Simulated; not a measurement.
# H7N2PSi2: a spread of methods and bases, part 2 of 2

Gaussian basis; the settings change from run to run. The steps go on from the part before.

### 7 B2PLYP/def2-TZVPP

This run has atoms shaken by 0.08 Å, a grid of angular degree 11.

Contents of in.yaml:

```yaml
crystal:
  periodic: [false, false, false]
  atoms:
    - {symbol: N, position_ang: [-1.588718, 0.303432, -0.092934]}
    - {symbol: P, position_ang: [-0.833365, -0.675222, 1.196179]}
    - {symbol: Si, position_ang: [1.150886, -0.472763, 0.447033]}
    - {symbol: N, position_ang: [1.077757, 0.128408, -0.982547]}
    - {symbol: Si, position_ang: [-0.043048, 1.644638, -0.785818]}
    - {symbol: H, position_ang: [-1.740902, 0.072420, -0.824415]}
    - {symbol: H, position_ang: [-2.142094, 0.948311, 0.333039]}
    - {symbol: H, position_ang: [-1.278706, -1.818962, 0.602336]}
    - {symbol: H, position_ang: [1.691502, -2.211192, 0.132828]}
    - {symbol: H, position_ang: [1.422136, 0.097112, -1.996418]}
    - {symbol: H, position_ang: [2.074976, -0.073863, 1.442482]}
    - {symbol: H, position_ang: [0.201361, 2.001548, 0.722539]}
basis:
  gaussian: {orbitals: def2-TZVPP, final_grid: {core_spheres: 5, valence_spheres: 4, degree: 11}}
hamiltonian: {xc: {name: B2PLYP}}
output: {forces: true}
```

The run is started by

```sh
$ dft run in.yaml --threads 4 --pin off --events-out ev --progress --plain --max-ram 10444MiB
```

The log of the run, shortened:

```text
Functional definition: B2PLYP
  name "B2PLYP"
  cite "Grimme, J. Chem. Phys. 124, 034108 (2006) doi:10.1063/1.2148954"
  cite "Becke, Phys. Rev. A 38, 3098 (1988) doi:10.1103/PhysRevA.38.3098"
  cite "Lee, Yang & Parr, Phys. Rev. B 37, 785 (1988) doi:10.1103/PhysRevB.37.785"
[...]
1649 factors; integrals over basis functions are off by at most 1.1e-3 eV
[...]
mean field -28116.78381058 eV, -1033.2727467983 hartree, gradient 3.9e-6 eV, S^2 0.000000; 0 other end points of the search recorded, 0 dependent functions left out
17 core orbitals not correlated: weight in the atoms' cores, before any rotation towards them, 1.000 or more for the frozen orbitals, at most 0.000 for the correlated occupied ones
reference -28116.78405272 eV, -1033.2727556968 hartree; 15, 15 occupied and 254, 254 virtual orbitals, 1649 factors
second order -27.32959197 eV of doubles, -0.00000000 eV of singles
[...]
Atom 2 at     1.150886    -0.472763     0.447033 Å, force     3.297076    -6.884502     2.153942 eV/Å
Atom 3 at     1.077757     0.128408    -0.982547 Å, force    -0.760311     4.747895    -6.738518 eV/Å
Atom 4 at    -0.043048     1.644638    -0.785818 Å, force     0.345936    -0.256741    -0.408103 eV/Å
Atom 5 at    -1.740902     0.072420    -0.824415 Å, force    -5.119502    -7.213798   -20.399948 eV/Å
Atom 6 at    -2.142094     0.948311     0.333039 Å, force    -2.441303     2.006810     0.694685 eV/Å
Atom 7 at    -1.278706    -1.818962     0.602336 Å, force     0.184002    -1.299190    -0.206838 eV/Å
Atom 8 at     1.691502    -2.211192     0.132828 Å, force    -0.760876     2.318669     0.830899 eV/Å
Atom 9 at     1.422136     0.097112    -1.996418 Å, force    -0.558012    -0.357450     2.748402 eV/Å
Atom 10 at     2.074976    -0.073863     1.442482 Å, force     0.629139     0.761777     0.837994 eV/Å
Atom 11 at     0.201361     2.001548     0.722539 Å, force     0.078876    -0.645527    -0.454989 eV/Å
Dipole moment:    -0.519016     0.041234    -0.156859 e Å
```

Run time: 13 s. Hardware: 4 threads of Arm Neoverse V2, shared host; peak memory 0.94 GiB.

Largest force 22.308 eV/Å, dipole 2.61 D.

### 8 B97/6-31G*

Set apart from the defaults: density fitting with def2-universal-jkfit.

Contents of in.yaml:

```yaml
crystal:
  periodic: [false, false, false]
  atoms:
    - {symbol: N, position_ang: [-1.491608, 0.441649, -0.094595]}
    - {symbol: P, position_ang: [-0.907762, -0.685396, 1.187144]}
    - {symbol: Si, position_ang: [1.258669, -0.662861, 0.413073]}
    - {symbol: N, position_ang: [1.137796, 0.332941, -0.968626]}
    - {symbol: Si, position_ang: [-0.003992, 1.689185, -0.822079]}
    - {symbol: H, position_ang: [-1.877971, -0.052567, -0.892044]}
    - {symbol: H, position_ang: [-2.233301, 1.025197, 0.282282]}
    - {symbol: H, position_ang: [-1.272572, -1.897120, 0.535495]}
    - {symbol: H, position_ang: [1.704910, -2.058884, 0.127397]}
    - {symbol: H, position_ang: [1.348960, -0.022799, -1.887146]}
    - {symbol: H, position_ang: [2.109759, -0.095573, 1.486696]}
    - {symbol: H, position_ang: [0.304013, 1.931025, 0.666505]}
basis:
  gaussian: {orbitals: "6-31G*", fitting: {mean_field: def2-universal-jkfit}}
hamiltonian: {xc: {name: B97}}
output: {forces: true}
```

The command is unchanged.

The log of the run, shortened:

```text
Functional definition: B97
  name "B97"
  cite "Becke, J. Chem. Phys. 107, 8554 (1997) doi:10.1063/1.475007"
[...]
      + integral(e_c_pw_opposite_spin*poly(b97_u_opposite, cos0, cos1, cos2))
664 factors; integrals over basis functions are off by at most 7.8e-2 eV
[...]
mean field -28132.49206893 eV, -1033.8500146452 hartree, gradient 2.2e-5 eV, S^2 0.000000; 0 other end points of the search recorded, 0 dependent functions left out
[...]
reference -28132.49209363 eV, -1033.8500155528 hartree; 32, 32 occupied and 69, 69 virtual orbitals, 664 factors
Total energy: -28132.49209363 eV, -1033.8500155528 hartree
Atom 0 at    -1.491608     0.441649    -0.094595 Å, force     0.003733     0.135845    -0.153354 eV/Å
Atom 1 at    -0.907762    -0.685396     1.187144 Å, force    -0.025398    -0.437267     0.561652 eV/Å
Atom 2 at     1.258669    -0.662861     0.413073 Å, force     0.296483    -0.219732     0.324197 eV/Å
Atom 3 at     1.137796     0.332941    -0.968626 Å, force     0.162200     0.020751    -0.180242 eV/Å
Atom 4 at    -0.003992     1.689185    -0.822079 Å, force    -0.086054     0.655596    -0.148244 eV/Å
Atom 5 at    -1.877971    -0.052567    -0.892044 Å, force    -0.156096    -0.112844    -0.217751 eV/Å
Atom 6 at    -2.233301     1.025197     0.282282 Å, force    -0.214601     0.150016     0.068414 eV/Å
Atom 7 at    -1.272572    -1.897120     0.535495 Å, force    -0.085635    -0.079468    -0.023153 eV/Å
Atom 8 at     1.704910    -2.058884     0.127397 Å, force     0.008906    -0.064274     0.003347 eV/Å
Atom 9 at     1.348960    -0.022799    -1.887146 Å, force     0.071772    -0.100735    -0.268190 eV/Å
Atom 10 at     2.109759    -0.095573     1.486696 Å, force     0.028637    -0.019726     0.045359 eV/Å
Atom 11 at     0.304013     1.931025     0.666505 Å, force    -0.003948     0.071838    -0.012036 eV/Å
Dipole moment:    -0.489724    -0.658477    -0.120124 e Å
```

Run time: 2.7 s. Hardware: 4 threads of Arm Neoverse V2, shared host.

Largest force 0.712 eV/Å, dipole 3.98 D.

### 9 wB97X/cc-pVTZ-DK

Options: relativity set to none.

in.yaml, as its differences from that of step 8:

```diff
@@ -16,4 +16,4 @@
 basis:
-  gaussian: {orbitals: "6-31G*", fitting: {mean_field: def2-universal-jkfit}}
-hamiltonian: {xc: {name: B97}}
+  gaussian: {orbitals: cc-pVTZ-DK}
+hamiltonian: {xc: {name: wB97X}, pseudopotentials: {relativity: none}}
 output: {forces: true}
```

The command is unchanged.

The log of the run, shortened:

```text
Functional definition: wB97X
  name "wB97X"
  cite "Chai & Head-Gordon, J. Chem. Phys. 128, 084106 (2008) doi:10.1063/1.2834918"
  cite "Becke, J. Chem. Phys. 107, 8554 (1997) doi:10.1063/1.475007"
[...]
  # The coefficients of nought are those of the uniform gas.
[...]
      + exact_x_lr(omega)
[...]
      + integral(e_c_pw_opposite_spin*poly(b97_u_opposite, 1, cos1, cos2, cos3, cos4))
1616 factors; their error is unknown
350 factors; integrals over basis functions are off by at most 1.0e-5 eV
[...]
mean field -28127.29739431 eV, -1033.6591138740 hartree, gradient 9.0e-5 eV, S^2 0.000000; 0 other end points of the search recorded, 0 dependent functions left out
[...]
reference -28127.29735816 eV, -1033.6591125453 hartree; 32, 32 occupied and 228, 228 virtual orbitals, 1616 factors
WARN: the results are in doubt because the basis set is contracted for relativity, which is off
[...]
Atom 2 at     1.258669    -0.662861     0.413073 Å, force     0.135094    -0.138791     0.115412 eV/Å
Atom 3 at     1.137796     0.332941    -0.968626 Å, force     0.037767    -0.071856    -0.119208 eV/Å
Atom 4 at    -0.003992     1.689185    -0.822079 Å, force     0.017020     0.236782    -0.060515 eV/Å
Atom 5 at    -1.877971    -0.052567    -0.892044 Å, force     0.011715     0.041299     0.065110 eV/Å
Atom 6 at    -2.233301     1.025197     0.282282 Å, force     0.048374    -0.053262    -0.049477 eV/Å
Atom 7 at    -1.272572    -1.897120     0.535495 Å, force    -0.005927     0.075852     0.044858 eV/Å
Atom 8 at     1.704910    -2.058884     0.127397 Å, force    -0.024910     0.046318     0.003311 eV/Å
Atom 9 at     1.348960    -0.022799    -1.887146 Å, force    -0.005106     0.031078     0.065267 eV/Å
Atom 10 at     2.109759    -0.095573     1.486696 Å, force    -0.011019    -0.025660    -0.010149 eV/Å
Atom 11 at     0.304013     1.931025     0.666505 Å, force    -0.007475     0.048827    -0.041880 eV/Å
Dipole moment:    -0.467122    -0.621598    -0.085504 e Å
In doubt: the basis set is contracted for relativity, which is off
```

Run time: 12 s. Hardware: 4 threads of Arm Neoverse V2, shared host; peak memory 1.1 GiB.

Largest force 0.245 eV/Å, dipole 3.76 D. The log holds a warning on this run.

### 10 HF/def2-TZVPD

in.yaml, as its differences from that of step 9:

```diff
@@ -16,4 +16,3 @@
 basis:
-  gaussian: {orbitals: cc-pVTZ-DK}
-hamiltonian: {xc: {name: wB97X}, pseudopotentials: {relativity: none}}
-output: {forces: true}
+  gaussian: {orbitals: def2-TZVPD}
+hamiltonian: {xc: {name: HF}}
```

Launched as before.

The log of the run:

```text
Functional definition: HF
  name "HF"
  cite "Fock, Z. Phys. 61, 126 (1930) doi:10.1007/BF01340294"
  parent pbe
  exchange = exact_x
  correlation = 0
1778 factors; their error is unknown
mean field evaluation 1: about -28068.3490 eV, gradient 4.4e1 eV
mean field evaluation 2: about -28071.4768 eV, gradient 2.7e1 eV
mean field evaluation 4: about -28073.1812 eV, gradient 8.2e-1 eV
mean field evaluation 8: about -28073.1861 eV, gradient 3.5e-2 eV
mean field -28073.42135016 eV, -1031.6792057699 hartree, gradient 2.3e-5 eV, S^2 0.000000; 0 other end points of the search recorded, 0 dependent functions left out
reference -28073.42135016 eV, -1031.6792057699 hartree; 32, 32 occupied and 234, 234 virtual orbitals, 1778 factors
Total energy: -28073.42135016 eV, -1031.6792057699 hartree
```

It took 1.8 s on 4 threads of Arm Neoverse V2, shared host; peak memory 0.65 GiB.

### 11 The runs in one table

| level | charge | multiplicity | geometry | functions | energy (eV) | time |
| --- | --- | --- | --- | --- | --- | --- |
| LC-wPBE/def2-mTZVP | 0 | 1 | relaxed | 125 | -28129.865 | 1.4 s |
| wB97X-V/aug-cc-pVTZ | 0 | 1 | relaxed | 403 | -28136.113 | 11 s |
| PBE/def2-TZVP | -1 | 2 | scaled | 215 | -28123.443 | 12 s |
| RPA/aug-cc-pVDZ | 0 | 1 | relaxed | 190 | -28093.678 | 2.8 s |
| PBEsol/aug-pcseg-2 | 0 | 1 | relaxed | 403 | -28068.839 | 13 s |
| B2PLYP/def2-TZVPP | 0 | 1 | shaken | 286 | -28124.163 | 13 s |
| B97/6-31G* | 0 | 1 | relaxed | 101 | -28132.492 | 2.7 s |
| wB97X/cc-pVTZ-DK | 0 | 1 | relaxed | 260 | -28127.297 | 12 s |
| HF/def2-TZVPD | 0 | 1 | relaxed | 266 | -28073.421 | 1.8 s |

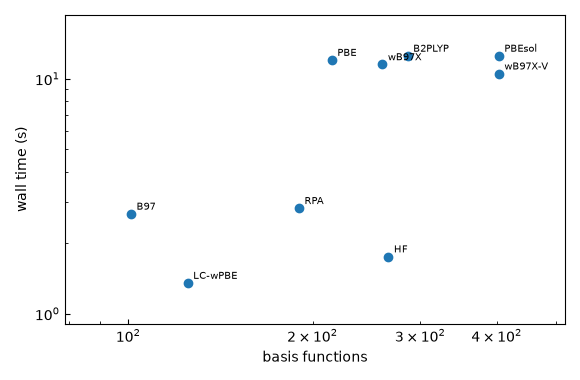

Wall time against the number of basis functions (shared host).

### 12 Summary of results

This closing draws on all 2 parts.

```
                                         quantity                      value
                                             runs                          9
                                         quickest  LC-wPBE/def2-mTZVP, 1.4 s
                                          slowest   PBEsol/aug-pcseg-2, 13 s
spread of total energies, same state and geometry                    67.3 eV
                  dipole, same state and geometry             3.41 to 3.98 D
```

In words: Run time spans a factor of 9, from LC-wPBE/def2-mTZVP to PBEsol/aug-pcseg-2. The jobs differ in tasks and options as well as level. Total energies at one charge and spin differ by 67 eV between levels, so only differences within one level mean anything. At the PBE0-D4/def2-TZVP geometry and in the same state, runs without warnings or point charges leave forces up to 0.71 eV/Å (B97/6-31G*), against 22.3 eV/Å where the atoms were moved.
